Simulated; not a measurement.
# C2H10AlN: a spread of methods and bases, part 2 of 2

Gaussian basis; the settings change from run to run. The steps go on from the part before.

## 9. r2SCAN50/def2-TZVPD

This run has atoms shaken by 0.15 Å.

in.yaml

```yaml
crystal:
  periodic: [false, false, false]
  atoms:
    - {symbol: C, position_ang: [-0.726925, 1.129831, -1.116478]}
    - {symbol: Al, position_ang: [-0.550638, 0.233423, 0.193379]}
    - {symbol: C, position_ang: [0.965383, 0.618561, 1.317026]}
    - {symbol: N, position_ang: [0.526987, -1.636539, -0.214786]}
    - {symbol: H, position_ang: [-1.576923, 0.472781, -1.859031]}
    - {symbol: H, position_ang: [-1.358880, 2.296120, -1.115851]}
    - {symbol: H, position_ang: [-0.224557, 1.056579, -2.039521]}
    - {symbol: H, position_ang: [-1.715430, -0.478063, 1.321168]}
    - {symbol: H, position_ang: [1.171170, 1.867327, 1.604763]}
    - {symbol: H, position_ang: [1.508349, -0.018134, 2.354268]}
    - {symbol: H, position_ang: [2.018039, 0.658742, 0.789809]}
    - {symbol: H, position_ang: [0.403920, -2.138952, 0.691937]}
    - {symbol: H, position_ang: [-0.746284, -2.135908, -0.605987]}
    - {symbol: H, position_ang: [0.631477, -1.719558, -1.064216]}
basis:
  gaussian: {orbitals: def2-TZVPD}
hamiltonian: {xc: {name: r2SCAN50}}
```

Command:

```sh
$ dft run in.yaml --threads 4 --pin off --events-out ev --progress --plain --max-ram 10444MiB
```

The log of the run, shortened:

```text
Functional definition: r2SCAN50
  name "r2SCAN50"
  cite "Bursch, Neugebauer, Ehlert & Grimme, J. Chem. Phys. 156, 134105 (2022) doi:10.1063/5.0086040"
  cite "Furness, Kaplan, Ning, Perdew & Sun, J. Phys. Chem. Lett. 11, 8208 (2020) doi:10.1021/acs.jpclett.0c02405"
  cite "Furness, Kaplan, Ning, Perdew & Sun, J. Phys. Chem. Lett. 11, 9248 (2020) doi:10.1021/acs.jpclett.0c03077"
  parent r2scan
[...]
1471 factors; their error is unknown
[...]
mean field -10313.66196744 eV, -379.0200864524 hartree, gradient 1.6e-5 eV, S^2 0.000000; 0 other end points of the search recorded, 0 dependent functions left out
reference -10313.66198072 eV, -379.0200869404 hartree; 21, 21 occupied and 223, 223 virtual orbitals, 1471 factors
Total energy: -10313.66198072 eV, -379.0200869404 hartree
```

It took 4.4 s on 4 threads of Arm Neoverse V2, shared host.

## 10. wB97X-V/def2-SVPD

in.yaml

```yaml
crystal:
  periodic: [false, false, false]
  atoms:
    - {symbol: C, position_ang: [-0.930458, 1.052034, -1.294199]}
    - {symbol: Al, position_ang: [-0.487363, 0.155828, 0.411721]}
    - {symbol: C, position_ang: [1.171895, 0.702987, 1.337517]}
    - {symbol: N, position_ang: [0.055794, -1.722420, -0.271673]}
    - {symbol: H, position_ang: [-1.740387, 0.556718, -1.841697]}
    - {symbol: H, position_ang: [-1.265644, 2.080000, -1.116922]}
    - {symbol: H, position_ang: [-0.071171, 1.122501, -1.971651]}
    - {symbol: H, position_ang: [-1.723435, -0.307002, 1.337815]}
    - {symbol: H, position_ang: [1.055482, 1.694632, 1.788725]}
    - {symbol: H, position_ang: [1.451137, 0.026889, 2.153601]}
    - {symbol: H, position_ang: [2.031586, 0.773391, 0.660583]}
    - {symbol: H, position_ang: [0.306133, -2.325845, 0.504759]}
    - {symbol: H, position_ang: [-0.715533, -2.158492, -0.766178]}
    - {symbol: H, position_ang: [0.848764, -1.680421, -0.903602]}
basis:
  gaussian: {orbitals: def2-SVPD}
hamiltonian: {xc: {name: wB97X-V}}
output: {forces: true}
```

The command is unchanged.

The log of the run, shortened:

```text
Functional definition: wB97X-V
  name "wB97X-V"
  cite "Mardirossian & Head-Gordon, Phys. Chem. Chem. Phys. 16, 9904 (2014) doi:10.1039/C3CP54374A"
  cite "Becke, J. Chem. Phys. 107, 8554 (1997) doi:10.1063/1.475007"
  cite "Vydrov & Van Voorhis, J. Chem. Phys. 133, 244103 (2010) doi:10.1063/1.3521275"
[...]
      + integral(e_c_pw_opposite_spin*poly(b97_u_opposite, cos0, cos1)) + vv10(b, c)
1391 factors; their error is unknown
624 factors; integrals over basis functions are off by at most 2.6e-6 eV
[...]
mean field -10318.60029491 eV, -379.2015666394 hartree, gradient 1.5e-5 eV, S^2 0.000000; 0 other end points of the search recorded, 0 dependent functions left out
[...]
reference -10318.60029202 eV, -379.2015665331 hartree; 21, 21 occupied and 143, 143 virtual orbitals, 1391 factors
Total energy: -10318.60029202 eV, -379.2015665331 hartree
[...]
Atom 4 at    -1.740387     0.556718    -1.841697 Å, force    -0.225089    -0.129952    -0.171591 eV/Å
Atom 5 at    -1.265644     2.080000    -1.116922 Å, force    -0.091504     0.281001     0.024866 eV/Å
Atom 6 at    -0.071171     1.122501    -1.971651 Å, force     0.235477     0.024061    -0.203599 eV/Å
Atom 7 at    -1.723435    -0.307002     1.337815 Å, force    -0.022659    -0.001877     0.017879 eV/Å
Atom 8 at     1.055482     1.694632     1.788725 Å, force    -0.008930     0.267281     0.128082 eV/Å
Atom 9 at     1.451137     0.026889     2.153601 Å, force     0.097373    -0.183464     0.232071 eV/Å
Atom 10 at     2.031586     0.773391     0.660583 Å, force     0.253560     0.021057    -0.181121 eV/Å
Atom 11 at     0.306133    -2.325845     0.504759 Å, force     0.062448    -0.152411     0.167674 eV/Å
Atom 12 at    -0.715533    -2.158492    -0.766178 Å, force    -0.167360    -0.114811    -0.118546 eV/Å
Atom 13 at     0.848764    -1.680421    -0.903602 Å, force     0.180424    -0.010675    -0.146220 eV/Å
Dipole moment:     0.340563    -0.920754    -0.394379 e Å
```

Run time: 6.5 s. Hardware: 4 threads of Arm Neoverse V2, shared host; peak memory 0.57 GiB.

Largest force 0.312 eV/Å, dipole 5.08 D.

## 11. The runs in one table

| level | charge | multiplicity | geometry | functions | energy (eV) | time |
| --- | --- | --- | --- | --- | --- | --- |
| rPW86-PBE/def2-TZVPP | 0 | 1 | relaxed | 275 | -10343.405 | 4.7 s |
| r2SCAN/pcseg-2 | 0 | 1 | relaxed | 264 | -10322.396 | 8.5 s |
| wPBEh/def2-TZVPP | 0 | 1 | relaxed | 275 | -10320.098 | 3.7 s |
| r2SCAN0/ANO-RCC-VTZP | 0 | 3 | shaken | 264 | -10331.873 | 26 s |
| B97M-V/aug-cc-pVTZ | -1 | 2 | relaxed | 418 | -10325.621 | 2.1 min |
| RPBE/cc-pVTZ | 0 | 1 | relaxed, point charge | 264 | -10327.810 | 15 s |
| B97/cc-pVTZ | 0 | 1 | shaken | 264 | -10324.335 | 6 s |
| r2SCAN50/def2-TZVPD | 0 | 1 | shaken | 244 | -10313.662 | 4.4 s |
| wB97X-V/def2-SVPD | 0 | 1 | relaxed | 164 | -10318.600 | 6.5 s |

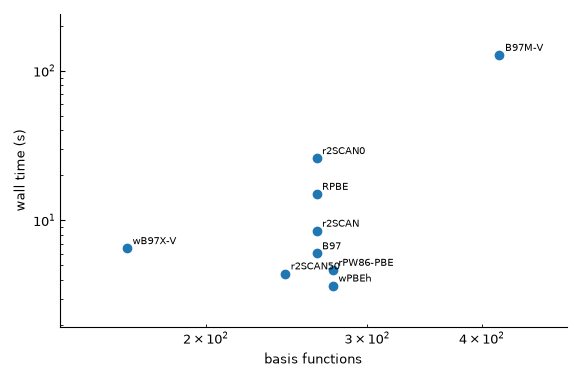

Wall time against the number of basis functions (shared host).

## 12. Results

What follows sums up all 2 parts.

```
                                         quantity                        value
                                             runs                            9
                                         quickest      wPBEh/def2-TZVPP, 3.7 s
                                          slowest  B97M-V/aug-cc-pVTZ, 2.1 min
spread of total energies, same state and geometry                      24.8 eV
                  dipole, same state and geometry               5.00 to 5.10 D
```

B97M-V/aug-cc-pVTZ took 35 times as long as wPBEh/def2-TZVPP. The jobs differ in tasks and options as well as level. The totals spread over 25 eV; they can't be compared across methods or bases. At the PBE0-D4/def2-TZVP geometry and in the same state, runs without warnings or point charges leave forces up to 0.31 eV/Å (wB97X-V/def2-SVPD), against 4.3 eV/Å where the atoms were moved. At that geometry and state the dipole changes by 2 % between the lowest and highest value.
